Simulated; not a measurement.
# SmAl3Pd2: which magnetic order is lowest, part 2 of 2

Aim: find out whether SmAl3Pd2 carries moments, and which collinear order costs least.

Plane-wave spin-polarised DFT; first run at PBE with U = 6 eV on Sm f; each input names its own settings.

So far. Step 2 (Order 1, typed as ferro +): The run ends ferromagnetic, with moments up to 5.81 μB.

In doubt: warnings of the run leave room for a lower electronic state (step 3), so energies may not be the lowest and differences between runs may mislead; a part-filled 4f shell, where there is one, can sit in one of many states (step 3), so energies may not be the lowest and differences between runs may mislead; derivatives with an open 4f shell can jump between states (in some of the runs), which bears on exchange couplings and what follows from them.

**3. Start 2: antiferro q=(0,0,1/2) +−**

Level of this step: PBE with U = 6 eV on Sm f; plane-wave spin-polarised DFT, collinear, default PAW files, self-consistent single point.

Wavevectors q are in fractions of the reciprocal vectors of the first cell as typed.

Now an order with opposed moments, at the same cutoff and smearing.

To compare like with like, the orbital state of the lowest run so far is carried over.

The cell is doubled to 12 atoms to hold this order.

The input, input.yaml:

```yaml
crystal:
  lattice:
    - [5.4131, 0.0, 0.0]
    - [-2.70655, 4.6878821132, 0.0]
    - [0.0, 0.0, 8.39942]
  atoms:
    - { symbol: Sm, position: [0.0, 0.0, 0.0], spin: 5.0 }
    - { symbol: Sm, position: [0.0, 0.0, 0.5], spin: -5.0 }
    - { symbol: Al, position: [0.5, 0.0, 0.25] }
    - { symbol: Al, position: [0.5, 0.0, 0.75] }
    - { symbol: Al, position: [0.5, 0.5, 0.25] }
    - { symbol: Al, position: [0.5, 0.5, 0.75] }
    - { symbol: Al, position: [0.0, 0.5, 0.25] }
    - { symbol: Al, position: [0.0, 0.5, 0.75] }
    - { symbol: Pd, position: [0.3333333333, 0.6666666667, 0.0] }
    - { symbol: Pd, position: [0.3333333333, 0.6666666667, 0.5] }
    - { symbol: Pd, position: [0.6666666667, 0.3333333333, 0.0] }
    - { symbol: Pd, position: [0.6666666667, 0.3333333333, 0.5] }
magnetization:
  spin_polarized: true
kpoints:
  mp_grid: { grid: [8, 8, 5] }
hamiltonian:
  xc: pbe
  hubbard:
    occupation_matrices:
      a0_more:
        matrix:
          - [0.4763, 0.0, 0.0, 0.0, 0.0, -0.4922, 0.0]
          - [0.0, 0.9775, 0.0, -0.0047, 0.0, 0.0, 0.0]
          - [0.0, 0.0, 0.9775, 0.0, 0.0047, 0.0, 0.0]
          - [0.0, -0.0047, 0.0, 0.9816, 0.0, 0.0, 0.0]
          - [0.0, 0.0, 0.0047, 0.0, 0.9816, 0.0, 0.0]
          - [-0.4922, 0.0, 0.0, 0.0, 0.0, 0.5152, 0.0]
          - [0.0, 0.0, 0.0, 0.0, 0.0, 0.0, 0.9843]
      a0_less:
        matrix:
          - [0.002, 0.0, 0.0, 0.0, 0.0, 0.0, 0.0]
          - [0.0, 0.002, 0.0, 0.0, 0.0, 0.0, 0.0]
          - [0.0, 0.0, 0.002, 0.0, 0.0, 0.0, 0.0]
          - [0.0, 0.0, 0.0, 0.0021, 0.0, 0.0, 0.0]
          - [0.0, 0.0, 0.0, 0.0, 0.0021, 0.0, 0.0]
          - [0.0, 0.0, 0.0, 0.0, 0.0, 0.003, 0.0]
          - [0.0, 0.0, 0.0, 0.0, 0.0, 0.0, 0.0027]
    sites:
      - { site: 0, l: f, u_eff: 6.0, starting_ns: [{ spin: up, occupation_matrix: a0_more }, { spin: down, occupation_matrix: a0_less }] }
      - { site: 1, l: f, u_eff: 6.0, starting_ns: [{ spin: up, occupation_matrix: a0_less }, { spin: down, occupation_matrix: a0_more }] }
scf:
  occupations: { method: fermi_dirac, width: 0.15 }
  lower_state_search: "off"
checkpoint:
  write: ground.run
  compress: false
  write_wavefunctions: false
  write_every: 100000
```

The run is started by

```
dft run input.yaml --threads 4 --pin off --max-ram 8192MiB --backend cpu --events-out ev --progress --plain --runs-dir out
```

Numbers of over 12 decimals in the logs are rounded to 6 here.

The program printed:

```text
Warning: crystal.symmetry: narrowed to the stabiliser of the occupation matrices — unitary ops 24 → 12, anti-unitary 24 → 12; lowered by the specified shells (site 0, l: f), (site 1, l: f); largest admitted image defect 1.3e-15, smallest excluded 9.8e-1 — at a splitting's scale: the group the occupation matrices' own texture admits
[...]
band count auto-derived: 82, from the close of a first SCF at 80 (N_el = 122.0; filled up to band 61; 80 by the electrons, moments and atoms)
[...]
Crystal: 12 atoms, lattice volume = 213.143 Å³
Basis set: ecut = 420 eV, 4139 PW (Γ)
Bands: 80, of which v1, the nominal top of the filled ones, is band 61 counted from 1 (60 counted from 0)
Symmetry: 12 space group operations
k-points: 40 of 320
[...]
Starting moments: Σ|m| = 10 μB on 2 of 12 sites
[...]
SCF iter   1: F=—  HF=-47709.180350 eV  |F-HF|=—  |Δ(HF+E_count)|=         —  Δρ=4.68e-1 (↑4.68e-1 ↓4.68e-1)  dr2=2.86e3  dr2_m=1.96e1  M=0.000 μB ∫|m|=2.654 μB  β_m=0.30  ethr=3.10e-3  ⟨swp⟩=8.0  Hψ=13902  notcnv=0
[...]
SCF iter  13: F=—  HF=-47617.767533 eV  |F-HF|=—  |Δ(HF+E_count)|=    3.25e0  Δρ=1.04e-1 (↑1.04e-1 ↓1.04e-1)  dr2=6.26e1  dr2_m=8.88e0  M=0.000 μB ∫|m|=14.498 μB  β_m=0.30  ethr=3.10e-3  ⟨swp⟩=8.9  Hψ=9134  notcnv=0  defer=148
[...]
spin-set hold released at iteration 13 (site moments contracting): the magnetisation degrees of freedom join the quasi-Newton model from the next iteration; the mixer history was flushed
SCF iter  14: F=—  HF=-47610.572450 eV  |F-HF|=—  |Δ(HF+E_count)|=    7.20e0  Δρ=3.67e-2 (↑3.67e-2 ↓3.67e-2)  dr2=3.05e0  dr2_m=1.81e0  M=0.000 μB ∫|m|=11.597 μB  β_m=0.27  ethr=3.10e-3  ⟨swp⟩=11.9  Hψ=15617  notcnv=0  defer=217
[...]
SCF iter  61: F=-47610.306050 eV  HF=-47610.306050 eV  |F-HF|=2.15e-8  |Δ(HF+E_count)|=   2.98e-8  Δρ=2.69e-6 (↑2.69e-6 ↓2.69e-6)  dr2=3.13e-8  dr2_m=8.06e-9  M=0.000 μB ∫|m|=11.682 μB  ethr=8.20e-11  ⟨swp⟩=17.2  Hψ=19302  notcnv=0
SCF 1, on 80 bands, converged in 61 iterations: F = -47610.306050 eV; the run's SCF on all bands comes behind
[...]
The result of the SCF on 80 bands, without forces or a stress, told ahead of the SCF on all bands, whose result is the run's:
No search for a lower state was made along the close's negative reading: the deck asks for none (scf.lower_state_search: off) (following: asked_to_warn; scf.lower_state_search in the input reference).
SCF converged after 61 iterations
Magnetization: 0.0000 μB (61.0000 up, 61.0000 down)
Absolute magnetization: 11.6866 μB (∫|ρ↑−ρ↓|, with the PAW one-centre terms)
[...]
Per-site moments (μB) at R_I (Å): [(5.548448, 1.289168), (-5.548448, 1.289168), (-1.7995268432359e-17, 1.079710), (1.8465140520030548e-17, 1.079710), (-4.538253526464014e-18, 1.079710), (5.008125614135819e-18, 1.079710), (3.990191211801173e-18, 1.079710), (-3.5203191241294494e-18, 1.079710), (-0.00879998, 1.079710), (0.00879998, 1.079710), (-0.00879998, 1.079710), (0.00879998, 1.079710)]
Free energy (F): -47610.306050 eV
[...]
Internal energy: -47609.339971 eV  (E = F + TS)
E sigma→0 (E₀):  -47609.823010 eV
Entropy (-TS):   -0.966079 eV (-80.507 meV/atom)
Fermi energy:    12.869442 eV
[...]
--- Specified on-site occupations, and those of the state reported ---
  electrons in the specified blocks: 11.8198 specified, 11.2025 found
  site 0 (l=f) ↑: largest change of an orbital's occupation 0.7169; electrons 5.8940 specified, 5.5833 found; spectral distance 0.8141
  site 1 (l=f) ↓: largest change of an orbital's occupation 0.7169; electrons 5.8940 specified, 5.5833 found; spectral distance 0.8141
[...]
--- Band table (eV; the first three rows and the last of 80) ---
  k-point 0 ↑: bands = [... 57 lower, 12.4768, 12.4768, 12.5470, 12.5655, 12.6116, 12.6116, 12.8098, 13.1109, ... 15 higher]
  k-point 1 ↑: bands = [... 57 lower, 12.4307, 12.4465, 12.4465, 12.5014, 12.5014, 12.7932, 13.0773, 13.1051, ... 15 higher]
  k-point 2 ↑: bands = [... 57 lower, 12.0546, 12.4433, 12.4433, 12.5328, 12.5328, 12.7969, 13.0921, 13.0921, ... 15 higher]
  k-point 39 ↓: bands = [... 57 lower, 12.6362, 12.6791, 12.8568, 12.9611, 12.9899, 13.3197, 13.5412, 13.6423, ... 15 higher]
WARN, of that result alone: hamiltonian.hubbard: on 2 of 4 specified blocks the occupation matrix of this SCF's result fails the test of the specified filling. At site 0 ↑ (sites count from 0 in the list of atoms of the cell that this SCF solves) the least filled combination of the orbitals specified full has occupation 0.528, and the fullest combination of the orbitals specified empty has occupation 0.670; the filli [...]
Of that result alone: The SCF converged. Along the directions that its mixing steps explored, a Ritz value of the dielectric operator 1 − χ₀K read negative at each of the last 4 readings (its real part and the size of its imaginary part sum to between -6.7 and -6.5).
Bands: 82, of which v1, the nominal top of the filled ones, is band 61 counted from 1 (60 counted from 0)
[...]
SCF iter   1: F=—  HF=-47610.306050 eV  |F-HF|=—  |Δ(HF+E_count)|=         —  Δρ=2.78e-6 (↑2.78e-6 ↓2.78e-6)  dr2=3.27e-8  dr2_m=9.28e-9  M=0.000 μB ∫|m|=11.682 μB  β_m=0.30  ethr=9.70e-7  ⟨swp⟩=2.2  Hψ=21287  notcnv=0
eigensolver tolerance schedule: the retry pair's looser diagonalisation over-reported the residual by 36201.59 of it (diagonalisation noise at an unbounded share of the residual, at the tolerance the schedule requests for it); recorded, not acted on — ethr = c·dr2/N_el stays at c = 1.0e-1
[...]
SCF iter   2: F=—  HF=-47610.306050 eV  |F-HF|=—  |Δ(HF+E_count)|=   2.26e-7  Δρ=9.99e-6 (↑9.99e-6 ↓9.99e-6)  dr2=4.52e-7  dr2_m=9.72e-8  M=0.000 μB ∫|m|=11.682 μB  β_m=0.30  ethr=2.68e-11  ⟨swp⟩=10.7  Hψ=15536  notcnv=0
[...]
SCF iter   4: F=-47610.306050 eV  HF=-47610.306050 eV  |F-HF|=3.30e-8  |Δ(HF+E_count)|=   3.03e-8  Δρ=2.49e-6 (↑2.49e-6 ↓2.49e-6)  dr2=1.73e-8  dr2_m=6.25e-9  M=0.000 μB ∫|m|=11.682 μB  ethr=2.37e-11  ⟨swp⟩=2.0  Hψ=5288  notcnv=0
WARN: hamiltonian.hubbard: on 2 of 4 specified blocks the occupation matrix of this SCF's result fails the test of the specified filling. At site 0 ↑ (sites count from 0 in the list of atoms of the cell that this SCF solves) the least filled combination of the orbitals specified full has occupation 0.528, and the fullest combination of the orbitals specified empty has occupation 0.670; the filling counts as kept wher [...]
SCF 2 converged in 4 iterations: F = -47610.306050 eV  dr2 = 1.73e-8
[...]
SCF converged after 65 iterations (61 of them on 80 bands)
Magnetization: 0.0000 μB (61.0000 up, 61.0000 down)
Absolute magnetization: 11.6864 μB (∫|ρ↑−ρ↓|, with the PAW one-centre terms)
[...]
Per-site moments (μB) at R_I (Å): [(5.548384, 1.289168), (-5.548384, 1.289168), (-2.504998511141414e-17, 1.079710), (2.551987514354735e-17, 1.079710), (1.9632019671960153e-17, 1.079710), (-1.9162129639826835e-17, 1.079710), (-4.391098900169003e-17, 1.079710), (4.438087903382332e-17, 1.079710), (-0.00879992, 1.079710), (0.00879992, 1.079710), (-0.00879992, 1.079710), (0.00879992, 1.079710)]
Free energy (F): -47610.306050 eV
[...]
Internal energy: -47609.339975 eV  (E = F + TS)
E sigma→0 (E₀):  -47609.823013 eV
Entropy (-TS):   -0.966075 eV (-80.506 meV/atom)
Fermi energy:    12.869465 eV
[...]
--- Specified on-site occupations, and those of the state reported ---
  electrons in the specified blocks: 11.8198 specified, 11.2024 found
[...]
--- Band table (eV; the first three rows and the last of 80) ---
  k-point 0 ↑: bands = [... 57 lower, 12.4768, 12.4768, 12.5470, 12.5655, 12.6116, 12.6116, 12.8099, 13.1109, ... 17 higher]
  k-point 1 ↑: bands = [... 57 lower, 12.4307, 12.4465, 12.4465, 12.5014, 12.5014, 12.7933, 13.0773, 13.1051, ... 17 higher]
  k-point 2 ↑: bands = [... 57 lower, 12.0546, 12.4433, 12.4433, 12.5328, 12.5328, 12.7970, 13.0921, 13.0921, ... 17 higher]
  k-point 39 ↓: bands = [... 57 lower, 12.6362, 12.6792, 12.8568, 12.9612, 12.9899, 13.3197, 13.5412, 13.6423, ... 17 higher]
Occupation matrices written to <dir>
```

It took 93 s on 4 threads of Arm Neoverse V2, shared host; peak memory 1.5 GiB.

Site moment by atom:

```
atom  site moment (μB)
 Sm1              5.55
 Sm2             -5.55
 Al3              0.00
 Al4              0.00
 Al5              0.00
 Al6              0.00
 Al7              0.00
 Al8              0.00
 Pd9             -0.01
Pd10              0.01
Pd11             -0.01
Pd12              0.01
```

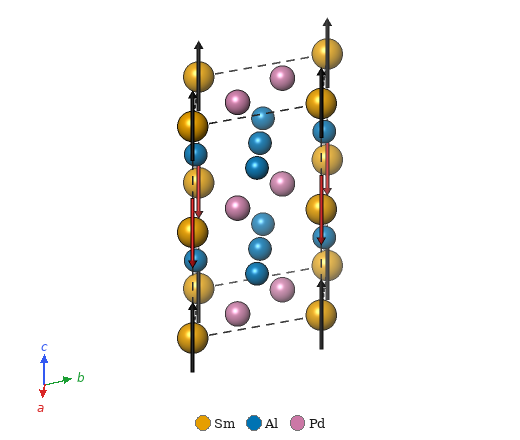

Site moment as arrows, the longest 5.55 μB. Up and down stand for the sign. Arrows give size and sign along the axis of quantisation, drawn up and down the page. The two directions have two colours. Some periodic images of atoms are drawn too.

The program warns that the typed orbital occupations were not kept in this run.

The run ends antiferromagnetic, with moments up to 5.55 μB, 231 meV an atom above the first run in free energy.

**4. Run 3 (antiferro q=(0,1/2,1/2) +−)**

The shells start from the occupation matrices of the lowest run so far, in the hope that the orders share one orbital state.

The cell is doubled to 12 atoms to hold this order.

This run holds the same structure in another cell (b 5.413 → 10.826 Å, c 8.399 → 6.851 Å, α 90.0 → 37.8°, β 90.0 → 113.3°).

input.yaml, the sections that differ from step 3:

```yaml
crystal:
  lattice:
    - [5.4131, 0.0, 0.0]
    - [-5.4131, 9.3757642264, 0.0]
    - [-2.70655, 4.6878821132, 4.19971]
  atoms:
    - { symbol: Sm, position: [0.0, 0.0, 0.0], spin: 5.0 }
    - { symbol: Sm, position: [0.0, 0.5, 0.0], spin: -5.0 }
    - { symbol: Al, position: [0.5, 0.75, 0.5] }
    - { symbol: Al, position: [0.5, 0.25, 0.5] }
    - { symbol: Al, position: [0.5, 0.0, 0.5] }
    - { symbol: Al, position: [0.5, 0.5, 0.5] }
    - { symbol: Al, position: [0.0, 0.0, 0.5] }
    - { symbol: Al, position: [0.0, 0.5, 0.5] }
    - { symbol: Pd, position: [0.3333333333, 0.3333333334, 0.0] }
    - { symbol: Pd, position: [0.3333333333, 0.8333333333, 0.0] }
    - { symbol: Pd, position: [0.6666666667, 0.1666666666, 0.0] }
    - { symbol: Pd, position: [0.6666666667, 0.6666666666, 0.0] }
kpoints:
  mp_grid: { grid: [9, 9, 9] }
# magnetization, hamiltonian, scf, checkpoint: as in step 3
```

The program printed:

```text
Warning: crystal.symmetry: narrowed to the stabiliser of the occupation matrices — unitary ops 8 → 4, anti-unitary 8 → 4; lowered by the specified shells (site 0, l: f), (site 1, l: f); largest admitted image defect 1.3e-15, smallest excluded 9.8e-1 — at a splitting's scale: the group the occupation matrices' own texture admits
[...]
SCF iter   7: F=—  HF=-47695.684756 eV  |F-HF|=—  |Δ(HF+E_count)|=    8.04e1  Δρ=4.45e-1 (↑4.45e-1 ↓4.45e-1)  dr2=1.88e3  dr2_m=7.69e-1  M=-0.001 μB ∫|m|=0.156 μB  β_m=0.30  ethr=3.10e-3  ⟨swp⟩=10.7  Hψ=189571  notcnv=0  defer=1042
SCF iter   8: F=—  HF=-47655.889678 eV  |F-HF|=—  |Δ(HF+E_count)|=    3.98e1  Δρ=2.60e-1 (↑2.60e-1 ↓2.60e-1)  dr2=6.37e2  dr2_m=2.21e-1  M=-0.000 μB ∫|m|=0.224 μB  β_m=0.30  ethr=3.10e-3  ⟨swp⟩=18.6  Hψ=271966  notcnv=6  defer=4433
Error: SIGTERM received: cancelled by the caller after 8 completed SCF iterations
```

Wall time 4.3 min (4 threads); peak memory 5.1 GiB.

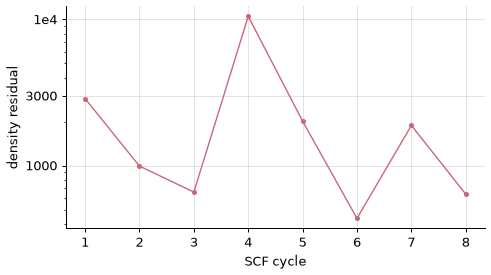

Residual by cycle in this run.

The run was cut off at its time limit.

After 8 cycles the residual stands at 637.

The program's message: “Error: SIGTERM received: cancelled by the caller after 8 completed SCF iterations”

**5. Run 4 (antiferro q=(0,1/2,0) +−)**

The shells start from the occupation matrices of the lowest run so far, in the hope that the orders share one orbital state.

The cell is doubled to 12 atoms to hold this order.

This run holds the same structure in another cell (b 5.413 → 10.826 Å, c 8.399 → 4.200 Å).

Changes to input.yaml since step 4:

```diff
@@ -4,3 +4,3 @@
     - [-5.4131, 9.3757642264, 0.0]
-    - [-2.70655, 4.6878821132, 4.19971]
+    - [0.0, 0.0, 4.19971]
   atoms:
@@ -8,8 +8,8 @@
     - { symbol: Sm, position: [0.0, 0.5, 0.0], spin: -5.0 }
-    - { symbol: Al, position: [0.5, 0.75, 0.5] }
-    - { symbol: Al, position: [0.5, 0.25, 0.5] }
     - { symbol: Al, position: [0.5, 0.0, 0.5] }
     - { symbol: Al, position: [0.5, 0.5, 0.5] }
-    - { symbol: Al, position: [0.0, 0.0, 0.5] }
-    - { symbol: Al, position: [0.0, 0.5, 0.5] }
+    - { symbol: Al, position: [0.5, 0.25, 0.5] }
+    - { symbol: Al, position: [0.5, 0.75, 0.5] }
+    - { symbol: Al, position: [0.0, 0.25, 0.5] }
+    - { symbol: Al, position: [0.0, 0.75, 0.5] }
     - { symbol: Pd, position: [0.3333333333, 0.3333333334, 0.0] }
@@ -21,3 +21,3 @@
 kpoints:
-  mp_grid: { grid: [9, 9, 9] }
+  mp_grid: { grid: [8, 4, 10] }
 hamiltonian:
```

The program printed:

```text
Warning: crystal.symmetry: narrowed to the stabiliser of the occupation matrices — unitary ops 8 → 4, anti-unitary 8 → 4; lowered by the specified shells (site 0, l: f), (site 1, l: f); largest admitted image defect 1.3e-15, smallest excluded 9.8e-1 — at a splitting's scale: the group the occupation matrices' own texture admits
[...]
SCF iter  28: F=—  HF=-47613.076304 eV  |F-HF|=—  |Δ(HF+E_count)|=   7.12e-5  Δρ=2.61e-4 (↑5.03e-5 ↓2.61e-4)  dr2=1.73e-4  dr2_m=3.46e-5  M=-0.002 μB ∫|m|=12.384 μB  β_m=0.42  ethr=1.94e-7  ⟨swp⟩=2.1  Hψ=27586  notcnv=0  defer=446
SCF iter  29: F=—  HF=-47613.076511 eV  |F-HF|=—  |Δ(HF+E_count)|=   2.07e-4  Δρ=7.85e-5 (↑3.49e-5 ↓7.85e-5)  dr2=3.71e-5  dr2_m=2.95e-6  M=0.001 μB ∫|m|=12.382 μB  β_m=0.60  ethr=1.42e-7  ⟨swp⟩=2.6  Hψ=28298  notcnv=0  defer=443
Error: SIGTERM received: cancelled by the caller after 29 completed SCF iterations
```

The job ended after 4.2 min (4 threads; peak memory 3 GiB).

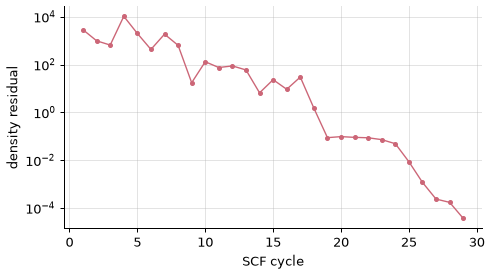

Residual by cycle in this run.

The run was cut off at its time limit.

After 29 cycles the residual stands at 3.7e-5.

The program's message: “Error: SIGTERM received: cancelled by the caller after 29 completed SCF iterations”

**6. Energies of the orders**

Lowest of the starts tried; no proof of the ground state. Ranking, by row:

```
             typed order        final state  order kept  energy over the lowest (meV an atom)  energy (meV a magnetic atom)  largest moment (μB)  net moment (μB a cell)  atoms
                 ferro +      ferromagnetic         yes                                     0                             0                5.811                   6.103      6
antiferro q=(0,0,1/2) +-  antiferromagnetic         yes                                 230.8                          1385                5.548                       0     12
```

**7. Outcome**

| Property | Result |
| --- | --- |
| lowest state found | ferromagnetic (typed ferro +) |
| largest site moment in that state | 5.81 μB |
| net moment a cell in that state | 6.1 μB |
| next state | antiferromagnetic, 1385 meV a magnetic atom higher |

In words: Of the runs that finished, the ferromagnetic state from the start «ferro +» lies lowest, with moments up to 5.81 μB, 1385 meV a magnetic atom below the next, an antiferromagnetic state. The moments on Sm change by no more than 5 % between the orders, so they keep their size. A coupling run on the lowest state with moments reads a negative rotation (-2.5 meV a cell at q = (0.30, 0.30, -0.50) of its cell, a point of a coarse mesh), so another order, collinear or not, may lie lower; for orders in the ranking the self-consistent energies outweigh this reading. Some runs did not keep the orbital occupations they were started from; how far that moves their energies was not tested. Not in the ranking, since the run did not finish: «antiferro q=(0,1/2,1/2) +−» and «antiferro q=(0,1/2,0) +−».

Caveats: Only free energies at a smearing of 0.15 eV are compared; with states at the Fermi level the differences shift at zero width. Only 2 distinct end states were reached, which is no proof of the ground state: further patterns and wavevectors are not in the ranking. The cell is a database entry; whether it is the phase that this substance takes at low temperature was not checked, so the results belong to this structure alone. Compounds of Ce, Sm and Yb can be of mixed valence; a U then imposes a local moment that the real crystal need not have. The orders lie much further apart than the couplings allow: they ended in unlike orbital states under U, so the ranking is not one of magnetic orders alone and the state may not be the lowest. Open f shells have many stationary orbital fillings and no spin–orbit coupling acts here, so the state need not be the lowest and spin-only moments miss the orbital part.

[Logs and program files are shortened in this print: banners, set-up blocks, solver, clock and traceback lines can be left out without a mark of their own.]

[Logs are printed without paths, hosts, clocks, repeated set-up lines and the standing remarks that a program may print on its own settings, such as how far it seeks lower states.]

[Hosts, paths, dates, database ids (printed as entryN), source tags and the programs' standing remarks are cut or masked in the printed files.]

[Where a cell is said to come from a database of computed structures, the database is the Materials Project.]
